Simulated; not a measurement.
# Si_i (8-fold void) in SiO2 (P3_221), charge +1, part 2 of 2

How does the lattice of SiO2 (P3_221) respond to Si_i (8-fold void) at charge +1, and which states lie at the filling edge? The model is a cell of 72 host atoms with 1 Si put in.

Plane-wave PAW DFT, PBEsol; relaxation and single points of a defect supercell at fixed charge in a uniform background.

So far: Starting point; Relaxing the atoms, PBEsol.

### 2. Relaxing the atoms, PBEsol (continued)

Level of this step: plane-wave PAW DFT, PBEsol; relaxation of all atoms of a defect supercell at fixed charge in a uniform background; PAW set soft_1.

Step by step:

```
step  energy less that of the first step (eV)  largest force component (eV/Å)
   1                                   0.0000                          4.5995
   2                                  -2.1890                          2.7742
   3                                  -3.9509                          0.4903
   4                                  -3.9217                          0.9703
   5                                  -4.1214                          0.3336
   6                                  -4.1623                          0.2807
   7                                  -4.1397                          0.4540
   8                                  -4.1812                          0.1166
   9                                  -4.1946                          0.0710
  10                                  -4.1971                          0.1620
  11                                  -4.2004                          0.0470
  12                                  -4.2016                          0.0262
  13                                  -4.2022                          0.0261
  14                                  -4.2022                          0.0306
  15                                  -4.2024                          0.0037
```

Relaxation steps 4, 7, 14 were tried and not accepted.

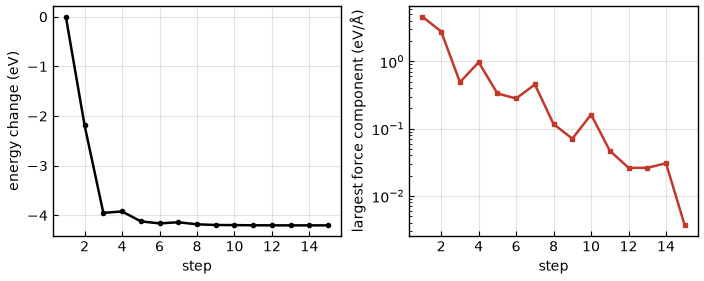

Energy and largest force along the relaxation.

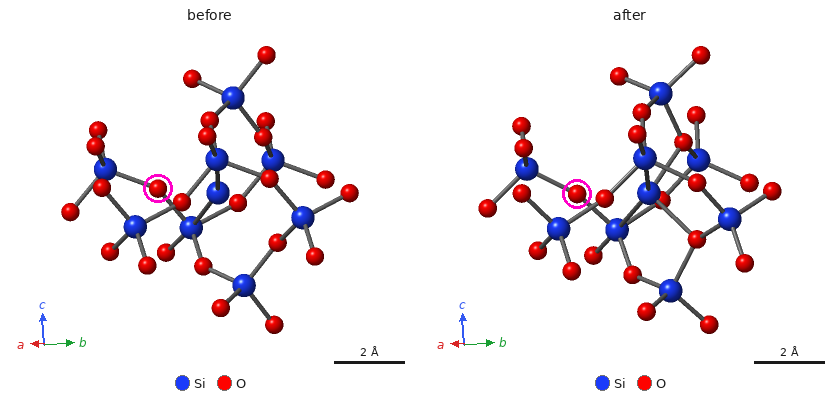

Before and after: the atoms that start within 5 Å of the centre. O59, which moves most, is ringed if it is among them.

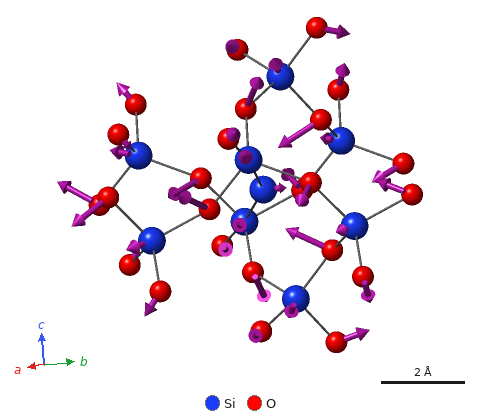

Displacements in the relaxation from the typed sites near the centre, exaggerated, the mean shift taken out; the longest in the cell stands for 0.37 Å.

The atoms that moved most (Å, from the sites as typed, ahead of the random displacement, the mean shift of all atoms taken out):

```
atom      dx      dy      dz  length
 O59  -0.158  -0.309  -0.121   0.368
  O7   0.346  -0.017   0.120   0.367
 O15   0.199   0.210   0.202   0.353
 O45  -0.281  -0.067  -0.198   0.350
  O4   0.098  -0.243   0.141   0.298
 O53   0.163  -0.204  -0.139   0.296
 O23   0.213  -0.137  -0.144   0.291
 O61   0.016  -0.253   0.143   0.291
```

The largest force component ends at 0.0037 eV/Å, within the tolerance of 0.02 eV/Å. The energy fell by 4.20 eV, counted from the randomly displaced start.

Neighbours of Si73 at the end:

```
atom  distance (Å)
  O4         1.945
 O53         1.948
Si11         2.633
Si39         2.645
  O7         2.664
 O59         2.671
 O15         2.702
 O45         2.706
```

### 3. Single point

The relaxed structure is kept and the sampling changed to a 2×2×2 shifted mesh. This run also reports how far each state near the gap is spread, and the spin density at the nuclei.

The sampling is now a 2×2×2 shifted mesh.

qp1_M1.point/input.yaml reads:

```yaml
crystal:
  checkpoint: "../qp1_M1.relax.run"
  host: checkpoint
total_charge: 1
basis:
  ecutwfc: 420
  xc_grid: 2
hamiltonian:
  xc: pbesol
  pseudopotentials: { kind: paw, paw: { folder: soft_1 }, xc_functional: pbe }
kpoints:
  mp_grid: { grid: [2, 2, 2], shift: [0.5, 0.5, 0.5] }
magnetization:
  spin_polarized: true
  initial_magnetization: 1
  spin_locking: { lock_magnetization: hard }
scf:
  occupations: { method: fermi_dirac, width: 0.01 }
  max_iter: 60
output:
  forces: true
  eigenvalues: true
  charged_corrections:
    epsilon: [2.49, 2.49, 2.52]
    static_epsilon: [4.63, 4.63, 4.85]
    defect_position: [1.0, 0.173757, 0.416667]
  eigenstates: { localisation: true }
  populations: true
  efg: {}
  band_densities: [{ bands: [v1, v1] }, { bands: [c1, c1] }]
  write_density: true
  write_potential: true
  volumetric_format: npy
  elf: true
checkpoint:
  read: "../qp1_M1.relax.run"
  write: "../qp1_M1.point.run"
  compress: false
  write_wavefunctions: false
  write_every: 100000
```

The run is started by

```bash
$ dft run input.yaml --threads 4 --pin off --max-ram 7536MiB --backend cpu --events-out ev --progress --plain --runs-dir out
```

Numbers of over 12 decimals in the logs are rounded to 6 here.

Output:

```text
[...]
crystal.checkpoint: the structure is that of <dir>, a `relax` run, at its step 15: its result, under pbesol at a charge of 1 e; 73 atoms read, 0 with a starting moment; crystal.structure_sha256 for this input is
[...]
Crystal: 73 atoms, lattice volume = 923.038 Å³
Basis set: ecut = 420 eV, 18049 PW (Γ), exchange–correlation on 144×144×150 points (8 copies of the dense FFT grid, shifted against one another)
Bands: 267, of which v1, the nominal top of the filled ones, is band 194 counted from 1 (193 counted from 0)
Symmetry: 1 space group operations
[...]
k-points: 4 of 8 (time reversal used)
[...]
Stability of the state it starts from, as read at its close in the collinear treatment: not read negative (Ritz values of 1 − χ₀K, real part plus size of imaginary part, from 1.0 to 1.5, by its mixing steps under no symmetry); [...]
Starting moments: Σ|m| = 1 μB on 73 of 73 sites; this step starts from the density that it was given
[...]
iter 1 solved again at ethr=4.27e-7 eV; its pass at ethr=3.10e-3 eV (dr2=1.65e-3 eV) is discarded
[...]
SCF iter   6: F=-42540.896253 eV  HF=-42540.896253 eV  |F-HF|=2.27e-9  |Δ(HF+E_count)|=  7.93e-10  Δρ=3.57e-7 (↑3.57e-7 ↓3.30e-7)  dr2=3.79e-9  dr2_m=2.01e-10  M=1.000 μB ∫|m|=1.091 μB  ethr=9.44e-12  ⟨swp⟩=9.0  Hψ=12206  notcnv=0
SCF 1 converged in 6 iterations: F = -42540.896253 eV  dr2 = 3.79e-9
[...]
SCF converged after 6 iterations
[...]
Magnetization: 1.0000 μB (194.0000 up, 193.0000 down)
Absolute magnetization: 1.0952 μB (∫|ρ↑−ρ↓|, with the PAW one-centre terms)
[...]
Per-site moments (μB) at R_I (Å): [(0.000392365, 0.660193), (3.1614640794311435e-6, 0.666485), (0.00125838, 0.664764), [... 70 left out ...]
Free energy (F): -42540.896253 eV
[...]
Internal energy: -42540.896253 eV  (E = F + TS)
E sigma→0 (E₀):  -42540.896253 eV
Fermi energy:    6.310138 (↑ 7.030665, ↓ 5.239198) eV
[...]
--- Forces (eV/Å), atoms counted from 1 ---
  atom   1  Si    -0.00460932    -0.00887305    -0.00022966
  atom   2  Si    -0.00089405    -0.00315105    -0.00022087
  [... 1 atom left out ...]
  atom   4  O      0.00315627     0.00598586     0.01469634
  [... 2 atoms left out ...]
  atom   7  O     -0.00277883     0.00156797     0.00687790
  [... 3 atoms left out ...]
  atom  11  Si    -0.00209963    -0.00584104     0.00165223
  [... 3 atoms left out ...]
  atom  15  O      0.00354080    -0.00213219    -0.00418697
  [... 23 atoms left out ...]
  atom  39  Si    -0.00963095     0.00794601    -0.00599365
  [... 5 atoms left out ...]
  atom  45  O      0.01171888     0.00284275    -0.00757496
  [... 7 atoms left out ...]
  atom  53  O      0.00562796    -0.00091291    -0.00155211
  [... 5 atoms left out ...]
  atom  59  O      0.00969838    -0.00629906     0.00588552
  [... 13 atoms left out ...]
  atom  73  Si    -0.01152666     0.00477128    -0.00503911
  max |Σ_I F_I| component: 2.09e-5 eV/Å
--- PAW observables at the nuclei: V_zz in 10²¹ V/m², potentials from the cell's mean, atoms counted from 1 ---
  atom   1  Si V_zz =    +4.146709   η = 0.3596   by run symmetry: allowed
            electrostatic potential = -1354.264533 V   contact ρ = 12818.221560 e/Å³   contact ρ_s (e/Å³): all electrons +0.010625, valence +0.011754
  [... 4 lines on atoms farther from the defect left out ...]
  atom   4  O  V_zz =    -8.390227   η = 0.7228   by run symmetry: allowed
[...]
atom   7  O  V_zz =    +9.941945   η = 0.0489   by run symmetry: allowed
[...]
atom  11  Si V_zz =    +1.400344   η = 0.6008   by run symmetry: allowed
[...]
atom  15  O  V_zz =    +9.365718   η = 0.2400   by run symmetry: allowed
[...]
atom  39  Si V_zz =    +1.436198   η = 0.5231   by run symmetry: allowed
[...]
atom  45  O  V_zz =    +9.389483   η = 0.2393   by run symmetry: allowed
[...]
atom  53  O  V_zz =    -8.395233   η = 0.7214   by run symmetry: allowed
[...]
atom  59  O  V_zz =    +9.941678   η = 0.0480   by run symmetry: allowed
[...]
atom  73  Si V_zz =   -11.978154   η = 0.1715   by run symmetry: allowed
[...]
F Makov-Payne    = n/a  (the rows are of the electrons' constant alone; dft place-levels tells what screens the charge)
[...]
--- Band table (eV; the first three rows and the last of 8) ---
[...]
[... further k-points left out ...]
--- Löwdin populations: 73 sites ---
  site symbol       q [e]    m [muB]
     0     Si      2.3095     0.0018
     1     Si      2.2894     0.0000
  [... 1 atom left out ...]
     3      O      6.6663     0.0030
  [... 2 atoms left out ...]
     6      O      6.7341     0.0307
  [... 3 atoms left out ...]
    10     Si      2.3855     0.0351
  [... 3 atoms left out ...]
    14      O      6.7101     0.0559
  [... 23 atoms left out ...]
    38     Si      2.3817     0.0329
  [... 5 atoms left out ...]
    44      O      6.7104     0.0551
  [... 7 atoms left out ...]
    52      O      6.6666     0.0030
  [... 5 atoms left out ...]
    58      O      6.7341     0.0308
  [... 13 atoms left out ...]
    72     Si      3.4171     0.6009
  spilling = 0.013811 (of n_electrons = 387.000000)
--- Band densities, each state counted as filled ---
  window                                       electrons  max residual (eV)  cut levels
  bands: [v1, v1]                    1.000000 + 1.000000             2.1e-4           0
  bands: [c1, c1]                    1.000000 + 1.000000             3.2e-4           0
```

Run time: 3.4 min. Hardware: 4 threads of Arm Neoverse V1, shared host; peak memory 4.6 GiB; 13 min of CPU time.

The column dr2 measures how far the density is from self-consistency, as an energy; F and HF (Harris–Foulkes) agree once it is small.

Under PBEsol at a 2×2×2 shifted mesh the largest force component on this structure is 0.01 eV/Å.

States next to the filling edge at the first k-point, on the run's own zero (eigenstates.tsv). The participation number counts the atoms that a state is spread over, of 73; bands count from 0.

```
spin  band  energy (eV)  occupation  participation  largest share on  share
down   187        2.386        1.00           30.4               O31   0.07
down   188        2.419        1.00           31.9               O36   0.06
down   189        2.477        1.00           26.8               O24   0.08
down   190        2.525        1.00           30.2               O71   0.07
down   191        2.566        1.00           31.0               O69   0.05
down   192        3.726        1.00            4.8              Si73   0.41
down   193        6.749        0.00            4.9              Si73   0.42
down   194        8.485        0.00            6.8              Si73   0.35
down   195        8.616        0.00            6.5              Si73   0.36
down   196        9.197        0.00           64.0              Si73   0.05
down   197        9.847        0.00           56.0               O63   0.03
  up   188        2.413        1.00           31.9               O36   0.06
  up   189        2.474        1.00           26.2               O24   0.08
  up   190        2.521        1.00           30.3               O71   0.07
  up   191        2.562        1.00           30.6               O71   0.05
  up   192        3.413        1.00            5.6              Si73   0.36
  up   193        5.857        1.00            4.7              Si73   0.43
  up   194        8.223        0.00            5.3              Si73   0.41
  up   195        8.512        0.00            6.1              Si73   0.37
  up   196        9.151        0.00           67.9              Si73   0.03
  up   197        9.803        0.00           56.3              Si73   0.05
  up   198        9.845        0.00           59.6               O15   0.03
```

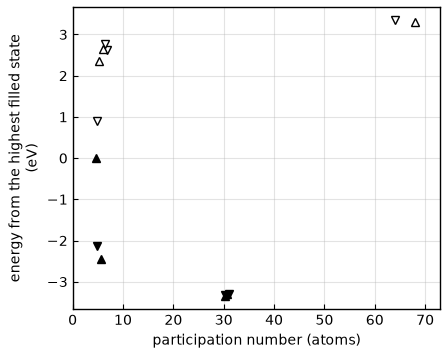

States next to the filling edge at the first k-point: energy against spread. Filled marks are occupied, open marks empty; triangles up and down are the spins.

Under PBEsol at the first k-point of a 2×2×2 shifted mesh, the highest filled state is spin up, spread over 5 of 73 atoms, and the lowest empty one, 0.89 eV above it, is spin down, spread over 5 of 73 atoms.

Löwdin populations of the atoms near the centre, and their excess over far atoms of the same element, which can also hold differences between inequivalent host sites (the log counts sites from 0):

```
atom  distance from the centre (Å)  electrons  excess
Si73                          0.08      3.417   1.126
  O4                          1.99      6.666  -0.070
 O53                          2.00      6.667  -0.070
 O59                          2.62      6.734  -0.002
  O7                          2.62      6.734  -0.002
Si39                          2.62      2.382   0.091
Si11                          2.63      2.385   0.094
 O45                          2.69      6.710  -0.026
```

The largest moments in the atoms' spheres: Si73 0.15, O15 0.05, O45 0.05, O5 0.04, O43 0.04, O59 0.02 μB.

Contact couplings A = (2/3) μ0 ge μB gN μN ρs / (2S h), for each element's most abundant magnetic isotope:

```
atom  isotope  distance from the centre (Å)  contact spin density (e/Å³)  A (MHz)
 O59      17O                          2.62                        0.458    -41.2
  O7      17O                          2.62                        0.457    -41.1
 O15      17O                          2.70                        0.335    -30.1
 O45      17O                          2.69                        0.332    -29.8
  O5      17O                          2.92                        0.223    -20.0
 O43      17O                          2.91                        0.217    -19.5
 Si3     29Si                          3.80                       0.0858    -11.3
Si65     29Si                          3.80                       0.0826    -10.9
Si11     29Si                          2.63                       0.0676     -8.9
Si39     29Si                          2.62                       0.0514     -6.8
```

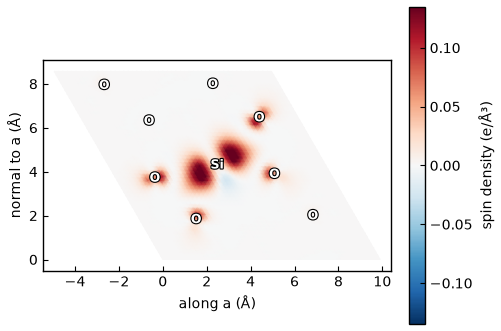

Spin density in the ab plane at fractional z = 0.417, through the centre, with atoms of O and Si within 0.45 Å of it.

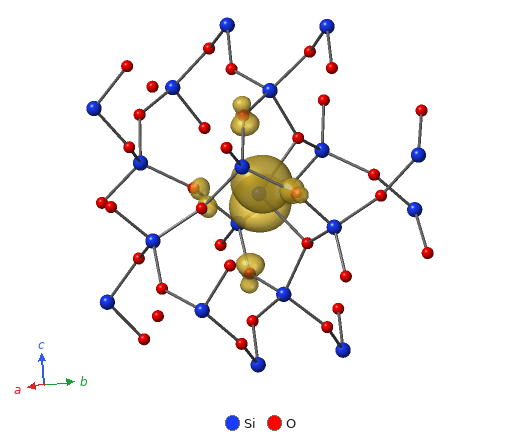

Surface of spin density = 0.053 e/Å³, which holds about 50 % of the integral of its size. Atoms within 5.5 Å of the centre are drawn. Bonds to atoms that aren't drawn are left out.

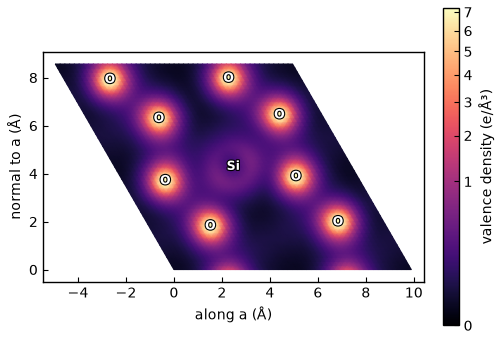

Valence density in the ab plane at fractional z = 0.417, through the centre, with atoms of O and Si within 0.45 Å of it. It is the smooth field of the valence electrons, not physical close to the nuclei. The colour scale is stretched toward low values.

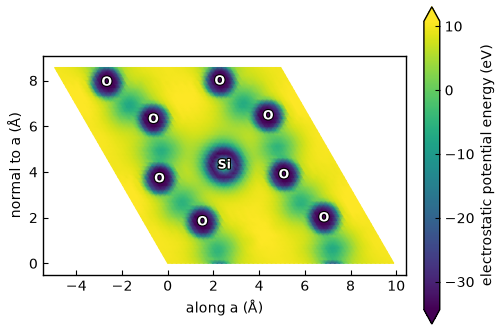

Electrostatic potential energy in the ab plane at fractional z = 0.417, through the centre, with atoms of O and Si within 0.45 Å of it. With pseudopotentials it is smooth inside the atoms' cores, unlike the true potential.

### 4. What came out

| Quantity | Value |
| --- | --- |
| charge | +1 |
| total moment | 1.00 μB, locked in the input |
| energy gained in the first finished relaxation of this state as set up | 4.20 eV, from the start as set up |
| largest displacement from the places given at the start | 0.37 Å |
| neighbours of Si73 | O 1.95, O 1.95, Si 2.63, Si 2.65, O 2.66, O 2.67, O 2.70, O 2.71 Å |
| highest filled state at the first k-point | spin up, spread over 5 of 73 atoms |
| lowest empty state at the first k-point | 0.89 eV above it, spin down, spread over 5 of 73 atoms |
| largest contact hyperfine coupling | -41 MHz (17O, O59) |

What this shows: At charge +1 the cell relaxes by 4.20 eV from its start (a figure that depends in part on that start) in its first finished relaxation; after the last one (PBEsol) atoms stand up to 0.37 Å from the places given at the start; at the first k-point the highest filled state is spread over 5 of 73 atoms and the lowest empty one lies 0.89 eV above it. The energy fell by 4.202 eV from the randomly displaced start; against the sites as typed, O59 ends farthest off, by 0.37 Å, once the mean shift is taken out. Limits: PBEsol makes the gap too small and tends to spread out bound carriers.

[Logs are printed without paths, hosts, clocks, repeated set-up lines and the standing remarks that a program may print on its own settings, such as how far it seeks lower states.]

[Hosts, paths, dates, database ids (printed as entryN), source tags and the programs' standing remarks are cut or masked in the printed files.]

[A defect's name tells the site on which it was built; relaxed atoms can leave that site.]

[For some hosts the program warned that the k-mesh of the response run may be too coarse for force constants and the static dielectric constant; such warnings are not shown here.]
